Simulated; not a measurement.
Single-point calculation of TiO2 (part 1 of 2)

System: TiO2 (12 atoms in the cell).
Method: DFT r2SCAN, scalar-relativistic, plane waves, PAW, spin-polarised.

The structure was made by swapping elements on the sites of another compound; it need not be a known phase. It belongs to a series of runs on one base structure; here: Si -> Ti on all its sites, cell and atoms relaxed. Figures and captions count atoms from 1; the log counts them from 0 in places.

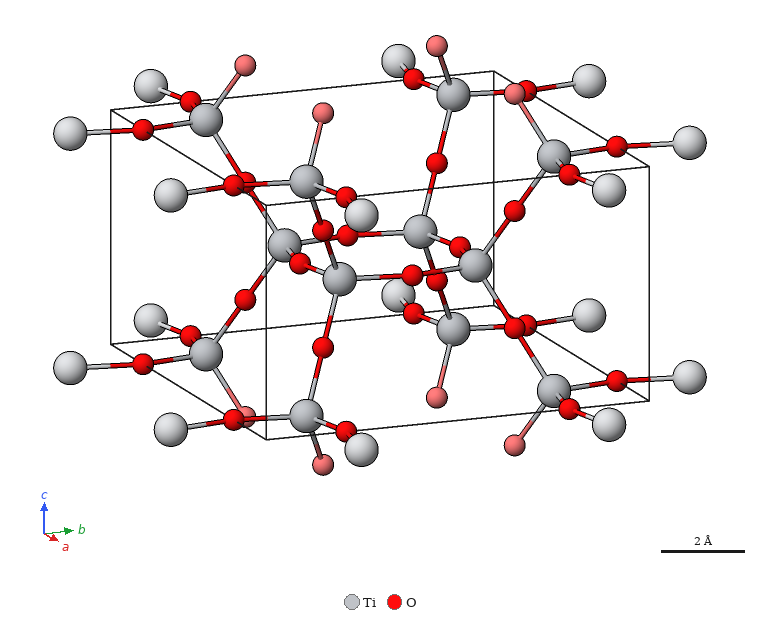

**Figure 1.** The input geometry (ball-and-stick view of the cell 2 times as large as that of the calculation, set on its symmetry axes, seen slightly off an axis; neighbours outside the cell are drawn fainter). An atom can appear more than once, as a periodic image. Near neighbours in the periodic cell (some may lie outside the picture): Ti has 4 O at 1.80 Å; O has 2 Ti at 1.80 Å.

Input file
```yaml
crystal:
  lattice:
    - [-5.0123096617, 5.0123096617, 2.9334931711]
    - [5.0123096617, -5.0123096617, 2.9334931711]
    - [5.0123096617, 5.0123096617, -2.9334931711]
  atoms:
    - { symbol: Ti, position: [0.1769634091, 0.1769634091, 0.3539268181], spin: 1.0 }
    - { symbol: Ti, position: [0.8230365909, 0.1769634091, 0.0], spin: 1.0 }
    - { symbol: Ti, position: [0.1769634091, 0.8230365909, 0.0], spin: 1.0 }
    - { symbol: Ti, position: [0.8230365909, 0.8230365909, 0.6460731819], spin: 1.0 }
    - { symbol: O, position: [0.5, 0.5, 0.5] }
    - { symbol: O, position: [0.0, 0.5, 0.0] }
    - { symbol: O, position: [0.5, 0.0, 0.0] }
    - { symbol: O, position: [0.0, 0.0, 0.5] }
    - { symbol: O, position: [0.0, 0.208840375, 0.208840375] }
    - { symbol: O, position: [0.791159625, 0.0, 0.791159625] }
    - { symbol: O, position: [0.208840375, 0.0, 0.208840375] }
    - { symbol: O, position: [0.0, 0.791159625, 0.791159625] }
basis:
  ecutwfc: 500
kpoints:
  mp_grid: { grid: [4, 4, 4] }
hamiltonian:
  xc: r2scan
scf:
  occupations: { method: gaussian, width: 0.1 }
  lower_state_search: "off"
output:
  forces: true
  stress: true
  eigenvalues: true
  populations: true
magnetization:
  spin_polarized: true
```

Launch command:
```bash
dft run input.yaml --threads 2 --pin off --max-ram 5120MiB --backend cpu --events-out ev --progress --plain --runs-dir out
```

What the program printed
```
Engine: dft, x86_64-unknown-linux-gnu
Pseudopotentials: kind: paw
Pseudopotential: Ti, paw, valence charge 12, recommended cutoff 500 eV (meta_gga), Ti.paw
Pseudopotential: O, paw, valence charge 6, recommended cutoff 500 eV (meta_gga), O.paw
Functional definition: r2SCAN
  parameter k0 = 0.174
  parameter k1 = 0.065
  parameter a1 = 4.9479
  exchange = r2scan_x(k0 = k0, k1 = k1, a1 = a1)
  correlation = r2scan_c
Crystal: 12 atoms, lattice volume = 294.796 Å³
Basis set: ecut = 500 eV, 7463 PW (Γ), exchange–correlation on 240×240×240 points (64 copies of the dense FFT grid, shifted against one another)
Bands: 62, of which v1, the nominal top of the filled ones, is band 48 counted from 1 (47 counted from 0)
Symmetry: 16 space group operations
Space group: I4/mmm (ITA 139), of the structure as read, at distance tolerance 6.7e-5 Å
Magnetic group: BNS 139.531 (UNI 1191), of the structure as read, at distance tolerance 6.7e-5 Å
k-points: 13 of 64
Non-local potential: Ti, projectors of the file, l = 0: 3, l = 1: 2, l = 2: 3, l = 3: 1
Non-local potential: O, projectors of the file, l = 0: 2, l = 1: 2, l = 2: 1
PAW form: soft (Blöchl's): semilocal exchange-correlation on the pseudo side does not see the compensation charge
PAW frozen core: Ti, regenerated for the run's functional (the file was generated under x = pbe(κ = 0.804, μ = 0.2195149727645171), c = pbe(β = 0.06672455060314922))
PAW frozen core: O, regenerated for the run's functional (the file was generated under x = pbe(κ = 0.804, μ = 0.2195149727645171), c = pbe(β = 0.06672455060314922))
PAW one-centre angular grid: Ti, 590 points (default); XC on 160 Gauss nodes
PAW one-centre angular grid: O, 302 points (default); XC on 160 Gauss nodes
Initial density: superposition of atomic densities (chi_scale 0.1, normalization cell, long waves kept (reshape's long-wave potential 0.06 eV rms))
Starting moments: Σ|m| = 4 μB on 4 of 12 sites
Initial wavefunctions: pseudopotential atomic-orbital guess
Functional: x = r2scan, c = r2scan; τ floored in thin density (d = 2e-4 eV/Å³)
SCF iter   1: F=-14579.476685 eV  HF=-14584.912176 eV  |F-HF|=5.44e0  |Δ(HF+E_count)|=         —  Δρ=4.29e-2 (↑3.63e-2 ↓4.29e-2)  dr2=1.13e1  dr2_τ=4.91e-1  dr2_m=2.24e0  M=0.000 μB ∫|m|=1.048 μB  β_m=0.30  ethr=3.10e-3  ⟨swp⟩=4.5  Hψ=6245  notcnv=0
preconditioner: auto → Resta (q_TF=auto, 2.263 Å⁻¹)  ε∞=3.4  [insulator: Δε(μ)=3.408 eV  Ē_g=11.200 eV  σ=0.100 eV  W_gap=1.00  n_scr=54 (ndim 8)  ℏωp=17.3 eV  f_vac=0.333  D(μ)=0.00/eV (n_scr^D=0)  ε∞_Penn≈3.4]
spin=Collinear: Resta preconditioning applied to the charge; magnetization (m = ρ↑ − ρ↓) channel mixes plain (no charge-response kernel on spin).
SCF iter   2: F=-14582.571017 eV  HF=-14583.245577 eV  |F-HF|=6.75e-1  |Δ(HF+E_count)|=    1.67e0  Δρ=3.05e-2 (↑2.04e-2 ↓3.05e-2)  dr2=4.25e0  dr2_τ=7.64e-2  dr2_m=1.13e0  M=0.000 μB ∫|m|=1.007 μB  β_m=0.30  ethr=3.10e-3  ⟨swp⟩=2.0  Hψ=2965  notcnv=0  defer=200  κ⁻¹=1.0e0(r=1)
SCF iter   3: F=-14583.283303 eV  HF=-14583.230862 eV  |F-HF|=5.24e-2  |Δ(HF+E_count)|=   1.47e-2  Δρ=2.00e-2 (↑1.64e-2 ↓2.00e-2)  dr2=1.69e0  dr2_τ=2.32e-2  dr2_m=6.33e-1  M=0.000 μB ∫|m|=0.779 μB  β_m=0.30  ethr=3.10e-3  ⟨swp⟩=2.5  Hψ=2304  notcnv=0  defer=200  κ⁻¹=1.4e-1(r=2)
SCF iter   4: F=-14583.581089 eV  HF=-14583.331250 eV  |F-HF|=2.50e-1  |Δ(HF+E_count)|=   1.00e-1  Δρ=1.35e-2 (↑1.35e-2 ↓1.12e-2)  dr2=2.38e-1  dr2_τ=1.14e-2  dr2_m=3.53e-1  M=0.000 μB ∫|m|=0.615 μB  β_m=0.30  ethr=1.76e-3  ⟨swp⟩=2.2  Hψ=2636  notcnv=0  defer=200  κ⁻¹=3.0e-3(r=3)
SCF iter   5: F=-14583.594857 eV  HF=-14583.485919 eV  |F-HF|=1.09e-1  |Δ(HF+E_count)|=   1.55e-1  Δρ=9.14e-3 (↑9.14e-3 ↓8.36e-3)  dr2=4.55e-2  dr2_τ=4.49e-3  dr2_m=1.96e-1  M=0.000 μB ∫|m|=0.500 μB  β_m=0.30  ethr=2.48e-4  ⟨swp⟩=2.7  Hψ=3028  notcnv=0  defer=200  κ⁻¹=4.5e-5(r=4)
SCF iter   6: F=-14583.541881 eV  HF=-14583.581823 eV  |F-HF|=3.99e-2  |Δ(HF+E_count)|=   9.59e-2  Δρ=8.34e-3 (↑5.45e-3 ↓8.34e-3)  dr2=1.16e-1  dr2_τ=3.98e-3  dr2_m=1.07e-1  M=0.000 μB ∫|m|=0.423 μB  β_m=0.30  ethr=4.74e-5  ⟨swp⟩=2.0  Hψ=2416  notcnv=0  defer=200  κ⁻¹=8.7e-6(r=5)
SCF iter   7: F=-14583.620118 eV  HF=-14583.591737 eV  |F-HF|=2.84e-2  |Δ(HF+E_count)|=   9.91e-3  Δρ=5.05e-3 (↑5.05e-3 ↓4.59e-3)  dr2=2.23e-3  dr2_τ=2.01e-3  dr2_m=6.21e-2  M=0.000 μB ∫|m|=0.342 μB  β_m=0.30  ethr=4.74e-5  ⟨swp⟩=2.0  Hψ=2512  notcnv=0  defer=200  κ⁻¹=8.4e-6(r=6)
SCF iter   8: F=-14583.622680 eV  HF=-14583.608120 eV  |F-HF|=1.46e-2  |Δ(HF+E_count)|=   1.64e-2  Δρ=3.91e-3 (↑3.91e-3 ↓3.41e-3)  dr2=2.01e-3  dr2_τ=6.09e-4  dr2_m=3.58e-2  M=0.000 μB ∫|m|=0.283 μB  β_m=0.30  ethr=2.32e-6  ⟨swp⟩=2.0  Hψ=2342  notcnv=0  defer=200
Mixer restart at iter 8: flushing history
spin-set hold released at iteration 8 (site moments contracting): the magnetisation degrees of freedom join the quasi-Newton model from the next iteration; the mixer history was flushed
SCF iter   9: F=-14583.625645 eV  HF=-14583.615831 eV  |F-HF|=9.81e-3  |Δ(HF+E_count)|=   7.71e-3  Δρ=2.79e-3 (↑2.78e-3 ↓2.79e-3)  dr2=1.24e-4  dr2_τ=3.58e-4  dr2_m=2.09e-2  M=0.000 μB ∫|m|=0.235 μB  β_m=0.30  ethr=2.09e-6  ⟨swp⟩=1.5  Hψ=1932  notcnv=0  defer=200  κ⁻¹=1.0e0(r=1)
SCF iter  10: F=-14583.628162 eV  HF=-14583.626251 eV  |F-HF|=1.91e-3  |Δ(HF+E_count)|=   1.04e-2  Δρ=1.12e-3 (↑1.09e-3 ↓1.12e-3)  dr2=3.63e-5  dr2_τ=8.62e-5  dr2_m=3.29e-3  M=0.000 μB ∫|m|=0.127 μB  β_m=0.30  ethr=1.30e-7  ⟨swp⟩=3.5  Hψ=3425  notcnv=0  defer=200  κ⁻¹=1.1e-1(r=2)
SCF iter  11: F=-14583.628983 eV  HF=-14583.628583 eV  |F-HF|=4.00e-4  |Δ(HF+E_count)|=   2.33e-3  Δρ=4.78e-4 (↑4.43e-4 ↓4.78e-4)  dr2=1.18e-5  dr2_τ=1.34e-5  dr2_m=5.72e-4  M=0.000 μB ∫|m|=0.059 μB  β_m=0.30  ethr=3.78e-8  ⟨swp⟩=3.0  Hψ=3485  notcnv=0  defer=200  κ⁻¹=8.3e-3(r=3)
SCF iter  12: F=-14583.629112 eV  HF=-14583.628962 eV  |F-HF|=1.51e-4  |Δ(HF+E_count)|=   3.78e-4  Δρ=2.74e-4 (↑2.73e-4 ↓2.74e-4)  dr2=3.15e-6  dr2_τ=5.19e-6  dr2_m=2.02e-4  M=0.000 μB ∫|m|=0.035 μB  β_m=0.30  ethr=1.23e-8  ⟨swp⟩=3.4  Hψ=3347  notcnv=0  defer=200  κ⁻¹=3.5e-3(r=4)
SCF iter  13: F=-14583.629184 eV  HF=-14583.629178 eV  |F-HF|=5.15e-6  |Δ(HF+E_count)|=   2.17e-4  Δρ=4.07e-5 (↑4.07e-5 ↓2.29e-5)  dr2=1.92e-6  dr2_τ=1.08e-7  dr2_m=2.38e-6  M=0.000 μB ∫|m|=0.004 μB  β_m=0.30  ethr=3.29e-9  ⟨swp⟩=3.0  Hψ=3492  notcnv=0  defer=200  κ⁻¹=2.9e-5(r=5)
SCF iter  14: F=-14583.629186 eV  HF=-14583.629185 eV  |F-HF|=9.25e-7  |Δ(HF+E_count)|=   6.45e-6  Δρ=1.18e-5 (↑8.34e-6 ↓1.18e-5)  dr2=8.88e-8  dr2_τ=7.97e-9  dr2_m=2.62e-7  M=0.000 μB ∫|m|=0.001 μB  β_m=0.30  ethr=1.04e-10  ⟨swp⟩=10.8  Hψ=8093  notcnv=0  κ⁻¹=1.6e-6(r=6)
iter 15 did not close the SCF: its close was put off for a magnetic moment that had not settled (scf_convergence_deferred on its scf_iter line)
SCF iter  15: F=-14583.629186 eV  HF=-14583.629186 eV  |F-HF|=2.61e-7  |Δ(HF+E_count)|=   7.86e-7  Δρ=5.92e-6 (↑3.60e-6 ↓5.92e-6)  dr2=4.48e-8  dr2_τ=2.33e-9  dr2_m=5.40e-8  M=0.000 μB ∫|m|=0.000 μB  β_m=0.30  ethr=9.25e-11  ⟨swp⟩=4.8  Hψ=5197  notcnv=0  κ⁻¹=9.0e-7(r=7)
iter 16 did not close the SCF: its close was put off for a magnetic moment that had not settled (scf_convergence_deferred on its scf_iter line)
SCF iter  16: F=-14583.629186 eV  HF=-14583.629186 eV  |F-HF|=3.98e-8  |Δ(HF+E_count)|=   2.63e-7  Δρ=1.23e-6 (↑1.23e-6 ↓1.01e-6)  dr2=7.91e-9  dr2_τ=1.32e-10  dr2_m=2.96e-9  M=0.000 μB ∫|m|=0.000 μB  β_m=0.30  ethr=4.67e-11  ⟨swp⟩=3.0  Hψ=5266  notcnv=0  κ⁻¹=1.3e-7(r=8)
iter 17 did not close the SCF: its close was put off for a magnetic moment that had not settled (scf_convergence_deferred on its scf_iter line)
SCF iter  17: F=-14583.629186 eV  HF=-14583.629186 eV  |F-HF|=2.27e-8  |Δ(HF+E_count)|=   1.91e-8  Δρ=7.90e-7 (↑7.90e-7 ↓6.12e-7)  dr2=4.09e-9  dr2_τ=4.09e-11  dr2_m=1.14e-9  M=0.000 μB ∫|m|=0.000 μB  β_m=0.30  ethr=8.24e-12  ⟨swp⟩=1.0  Hψ=3639  notcnv=0  κ⁻¹=5.6e-8(r=8)
iter 18 did not close the SCF: its close was put off for a magnetic moment that had not settled (scf_convergence_deferred on its scf_iter line)
SCF iter  18: F=-14583.629186 eV  HF=-14583.629186 eV  |F-HF|=3.65e-9  |Δ(HF+E_count)|=   2.09e-8  Δρ=2.50e-7 (↑2.50e-7 ↓2.42e-7)  dr2=3.27e-10  dr2_τ=7.49e-12  dr2_m=1.43e-10  M=0.000 μB ∫|m|=0.000 μB  β_m=0.30  ethr=4.26e-12  ⟨swp⟩=1.3  Hψ=4581  notcnv=0  κ⁻¹=2.3e-8(r=8)
iter 19 did not close the SCF: its close was put off for a magnetic moment that had not settled (scf_convergence_deferred on its scf_iter line)
SCF iter  19: F=-14583.629186 eV  HF=-14583.629186 eV  |F-HF|=1.92e-9  |Δ(HF+E_count)|=   1.88e-9  Δρ=2.13e-7 (↑2.13e-7 ↓2.03e-7)  dr2=1.42e-10  dr2_τ=4.84e-12  dr2_m=1.07e-10  M=0.000 μB ∫|m|=0.000 μB  β_m=0.30  ethr=1.00e-12  ⟨swp⟩=1.0  Hψ=3368  notcnv=0  κ⁻¹=8.0e-8(r=8)
SCF iter  20: F=-14583.629186 eV  HF=-14583.629186 eV  |F-HF|=5.46e-11  |Δ(HF+E_count)|=   2.04e-9  Δρ=3.08e-8 (↑2.88e-8 ↓3.08e-8)  dr2=2.86e-12  dr2_τ=1.22e-13  dr2_m=1.71e-12  M=0.000 μB ∫|m|=0.000 μB  ethr=1.00e-12  ⟨swp⟩=1.1  Hψ=3781  notcnv=0
WARN: the starting moments were not kept: the SCF closed with an absolute magnetisation of 2.6e-6 μB, where they sum to 4 μB in size (4 sites). That is at most 0.1 of that sum. Measured as dr2_m measures the in/out step, that magnetisation stands 5.7e-13 eV from none, at or under the dr2_threshold of 1.0e-7 eV: it is no larger than a step whose dr2_m would equal this threshold. The system may hold no moment; this SCF shows only that its start led to no more than that. To try another start: raise the starting moments (crystal.atoms[].spin, magnetization.per_species, magnetization.initial_magnetization, or on a non-collinear deck that types none of these the spinor_matrix: blocks that start its atoms; where the total moment is fixed, keep their sum and leave initial_magnetization as it is; typed ones take the place of any that the run laid by itself, positive ones on a crystal's lanthanoids without a Hubbard term where scf.initial_density.shell_occupations: [] is typed) or, if the notice of its spin-set hold's release reads "site moments contracting" or "site moments show no strong build", lengthen the hold (scf.mixing.spin_hold: { on: { confirm: 4 } }). Each may lead to a state that holds a moment. A second SCF, from the converged charge density, with the starting moments and any scf.initial_density.shell_occupations laid on it anew, would have followed, and was not run: the deck does not ask for one (magnetization.retry_lost_moments is false, the default). To let it run, set magnetization.retry_lost_moments: true and run the deck again, where that key's refused combinations let it; where memory then withholds it, that run's warning says so.
SCF 1 converged in 20 iterations: F = -14583.629186 eV  dr2 = 2.86e-12
  greatest PAW one-centre occupation: 1.000 electrons in one spin orbital (limit 2), on the Ti atom at site 3 (counted from 0), in its partial waves of l = 1
```

The r2SCAN single point behind this (12 atoms in its input) needed 51 s on 2 threads of Intel Xeon 6975P-C (Granite Rapids), with a peak memory of 1.8 GiB. The host was shared with other jobs. The program was a development build.
